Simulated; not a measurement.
Sr: single-point calculation

Sr (I4/mmm, 1 atom in the cell), computed with DFT PBE, scalar-relativistic, plane waves, PAW, no spin polarisation.

The structure derives from an entry of the Crystallography Open Database. It belongs to a series of runs on one base structure; here: strain +0.040 along x and y, +0.080 along z, atoms carried along.

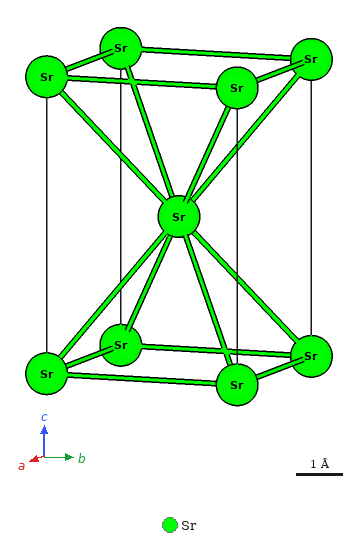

The structure as given in the input (ball-and-stick view of the cell 2 times as large as that of the calculation, set on its symmetry axes, seen slightly off an axis). An atom can appear more than once, as a periodic image. Near neighbours in the periodic cell (some may lie outside the picture): Sr has 12 Sr at 4.47 to 4.56 Å.

### Input
```yaml
crystal:
  lattice:
    - [0.0, 3.164044, 3.285738]
    - [3.164044, 0.0, 3.285738]
    - [3.164044, 3.164044, 0.0]
  atoms:
    - { symbol: Sr, position: [0.0, 0.0, 0.0] }
basis:
  ecutwfc: 420
kpoints:
  mp_grid: { grid: [14, 14, 14] }
hamiltonian:
  xc: pbe
scf:
  occupations: { method: gaussian, width: 0.15 }
output:
  forces: true
  stress: true
  eigenvalues: true
  write_density: true
  write_potential: true
  elf: true
  volumetric_format: npy
```

Machine: 1 thread of Oxide Virtual Turin-like (Zen 5), 32 GiB of memory available, shared host.

Launched with:
```bash
dft run input.yaml --threads 1 --pin off --max-ram 2560MiB --backend cpu --events-out ev --progress --plain --runs-dir out
```

### Log
```
Engine: dft, x86_64-unknown-linux-gnu
Pseudopotentials: kind: paw
Pseudopotential: Sr, paw, valence charge 10, recommended cutoff 420 eV (normal), Sr.paw
Functional definition: PBE
  parameter kappa = 0.804
  parameter beta = 0.06672455060314922
  exchange = pbe_x(kappa = kappa, mu = beta*pi^2/3)
  correlation = pbe_c(beta = beta)
Crystal: 1 atoms, lattice volume = 65.788 Å³
Basis set: ecut = 420 eV, 1283 PW (Γ), exchange–correlation on 64×64×60 points (8 copies of the dense FFT grid, shifted against one another)
Bands: 9, of which v1, the nominal top of the filled ones, is band 5 counted from 1 (4 counted from 0)
Symmetry: 16 space group operations
Space group: I4/mmm (ITA 139), of the structure as read, at distance tolerance 4.0e-5 Å
k-points: 244 of 2744
Non-local potential: Sr, projectors of the file, l = 0: 3, l = 1: 2, l = 2: 2
PAW form: soft (Blöchl's): semilocal exchange-correlation on the pseudo side does not see the compensation charge
PAW one-centre angular grid: Sr, 110 points (default); XC on 64 Gauss nodes
Initial density: superposition of atomic densities (neutral atoms: chi_scale 0, normalization atom), corrected by the library's trained network
Initial wavefunctions: pseudopotential atomic-orbital guess
Functional: x = pbe(κ = 0.804, μ = 0.2195149727645171), c = pbe(β = 0.06672455060314922)
SCF iter   1: F=—  HF=-3544.166390 eV  |F-HF|=—  |Δ(HF+E_count)|=         —  Δρ=6.11e-4  dr2=2.61e-4  ethr=1.77e-3  ⟨swp⟩=7.0  Hψ=19255  notcnv=0
preconditioner: auto → Kerker (q_TF=auto, 1.993 Å⁻¹)  [metal: Δε(μ)=0.003 eV  Ē_g=3.189 eV  σ=0.150 eV  W_gap=0.01  n_scr=14 (ndim 8)  ℏωp=6.5 eV  f_vac=0.000  D(μ)=1.50/eV (n_scr^D=14)]
SCF iter   2: F=—  HF=-3544.167004 eV  |F-HF|=—  |Δ(HF+E_count)|=   6.14e-4  Δρ=3.47e-4  dr2=1.21e-4  ethr=2.61e-6  ⟨swp⟩=3.2  Hψ=6154  notcnv=0
SCF iter   3: F=—  HF=-3544.167097 eV  |F-HF|=—  |Δ(HF+E_count)|=   9.22e-5  Δρ=1.30e-4  dr2=1.69e-5  ethr=1.21e-6  ⟨swp⟩=2.0  Hψ=2454  notcnv=0
SCF iter   4: F=—  HF=-3544.167093 eV  |F-HF|=—  |Δ(HF+E_count)|=   3.52e-6  Δρ=6.53e-5  dr2=2.86e-6  ethr=1.69e-7  ⟨swp⟩=1.2  Hψ=2250  notcnv=0
iter 5 did not close the SCF: its close was put off for the readings that it lacked (scf_convergence_deferred on its scf_iter line)
SCF iter   5: F=-3544.167093 eV  HF=-3544.167093 eV  |F-HF|=3.54e-8  |Δ(HF+E_count)|=   4.78e-8  Δρ=8.75e-6  dr2=4.84e-8  ethr=2.86e-8  ⟨swp⟩=2.0  Hψ=2509  notcnv=0
SCF iter   6: F=-3544.167093 eV  HF=-3544.167093 eV  |F-HF|=7.15e-10  |Δ(HF+E_count)|=   4.08e-8  Δρ=1.07e-6  dr2=8.84e-10  ethr=4.84e-10  ⟨swp⟩=8.4  Hψ=17530  notcnv=0
SCF 1 converged in 6 iterations: F = -3544.167093 eV  dr2 = 8.84e-10
  greatest PAW one-centre occupation: 0.988 electrons in one spin orbital (limit 2), on the Sr atom at site 0 (counted from 0), in its partial waves of l = 0
SCF converged after 6 iterations
Free energy (F): -3544.167093 eV
Harris-Foulkes:  -3544.167093 eV  (|F-HF|=7.15e-10)
Internal energy: -3544.150180 eV  (E = F + TS)
E sigma→0 (E₀):  -3544.158636 eV
Entropy (-TS):   -0.016913 eV (-16.913 meV/atom)
Fermi energy:    3.903053 eV
--- Per-component energies (eV) ---
  E_band       = -150.450667
  E_kinetic    = 239.928867
  E_local      = -818.902146  (includes V_loc(G=0)·N_el)
  E_nonlocal   = 202.751783
  E_hartree    = 212.384419
  E_xc         = -170.509905
  E_vxc        = -158.279751  (∫ρ·V_xc dr)
  E_paw        = -2694.692827  (= ΣΔE_a)
  E_vpaw       = -40.718656  (= ΣTr[D̂ρ^β])
  E_aug_tail   = -0.000001  (compensation charges beyond the density's cutoff)
  E_ewald      = -515.110369
  E_smearing   = -0.016913  (= −TS)
  E_closure    = 0.000000  (closes the sum)
  Σ components = -3544.167093   (vs F -3544.167093, Δ=0.00e0)
--- Forces (eV/Å), atoms counted from 1 ---
  atom   1  Sr    -0.00000000     0.00000000    -0.00000000
  max |Σ_I F_I| component: 7.40e-32 eV/Å
--- Stress (GPa, compression-positive) ---
       -1.500458       0.000000       0.000000
        0.000000      -1.500458       0.000000
        0.000000       0.000000      -1.715007
  P = ⅓ Tr σ = -1.5720 GPa (-15.720 kbar)
--- Band table (eV; the first three rows and the last of 244) ---
  k-point 0: bands = ["-33.0289", "-14.9373", "-14.9356", "-14.9356", "0.5611", "5.9631", "6.1383", "6.1383", "7.1386"]
  k-point 1: bands = ["-33.0286", "-14.9413", "-14.9375", "-14.9362", "0.6308", "5.9253", "6.0961", "6.1720", "7.1036"]
  k-point 2: bands = ["-33.0278", "-14.9553", "-14.9400", "-14.9378", "0.8362", "5.6797", "6.1232", "6.2525", "7.0488"]
  k-point 243: bands = ["-33.0220", "-15.0297", "-14.9686", "-14.9686", "3.3714", "4.4414", "4.4739", "8.1421", "8.3562"]
```

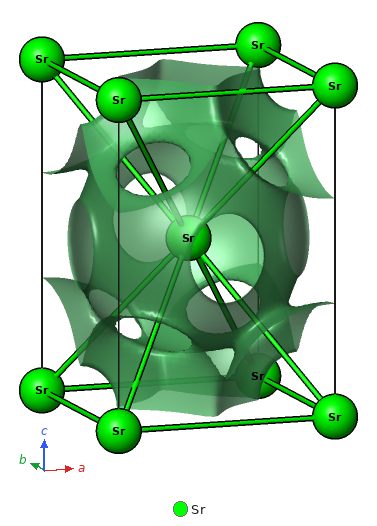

Isosurface of the ELF at 0.45 (green), seen slightly off an axis. Only the valence region is drawn (cores and ρ < 0.01 e/Å³ removed). Sticks mark near contacts. The outline is the cell set on symmetry axes. The ELF exceeds this value in one network that runs through the whole crystal, counted in one cell of 2 atoms. Profiles from the grid: Sr–Sr (4.47 Å): the ELF is about 0.35 at the midpoint (nearly free electrons, as in a simple metal). Sr–Sr (4.56 Å): the ELF is about 0.35 at the midpoint (nearly free electrons, as in a simple metal). In a PAW calculation such maps are meaningful between the atoms, not at the nuclei.

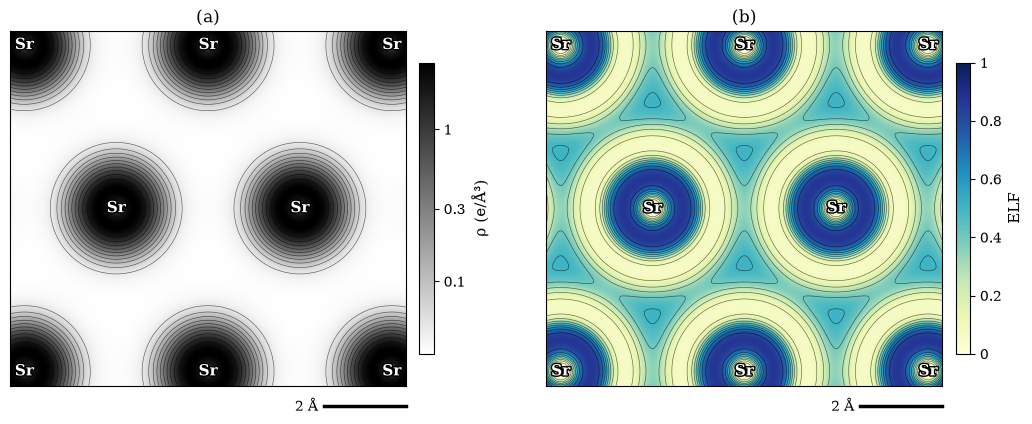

(a) valence charge density (pseudo); (b) electron localisation function on the (011) plane of the conventional cell. Sr–Sr (4.56 Å): ρ is about 0.03 e/Å³ halfway; the ELF is about 0.40 at the midpoint (nearly free electrons, as in a simple metal). Away from the nuclei the density in this plane falls to 0.03 e/Å³ at its lowest. The strong features right at Sr lie inside the PAW spheres (semicore, d or f shells) and say nothing about bonding.

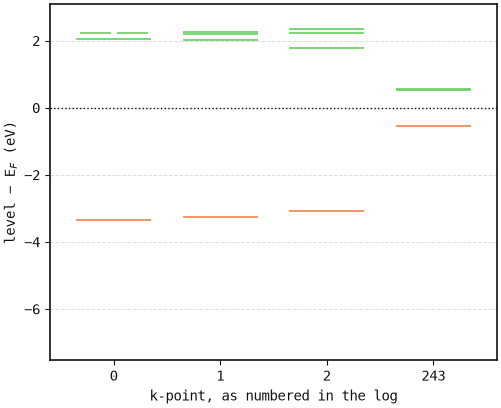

Kohn–Sham levels near the Fermi level (dotted) at the few k-points that the log prints; levels within 0.02 eV of each other stand side by side. The system is metallic on the full mesh.

### Results in brief

```json
{"quantity": "outcome", "value": "converged"}
{"quantity": "space group (tolerance 0.01 Å)", "value": "I4/mmm (139)"}
{"quantity": "electrons treated", "value": "10"}
{"quantity": "free energy", "value": "−3544.1671 eV"}
{"quantity": "Fermi energy", "value": "3.903 eV"}
{"quantity": "gap on the k-point mesh", "value": "none (metallic)"}
{"quantity": "pressure", "value": "−1.57 GPa"}
{"quantity": "largest force (length of the vector)", "value": "under 0.001 eV/Å"}
{"quantity": "wall time", "value": "6 s"}
{"quantity": "peak memory", "value": "0.47 GiB"}
```
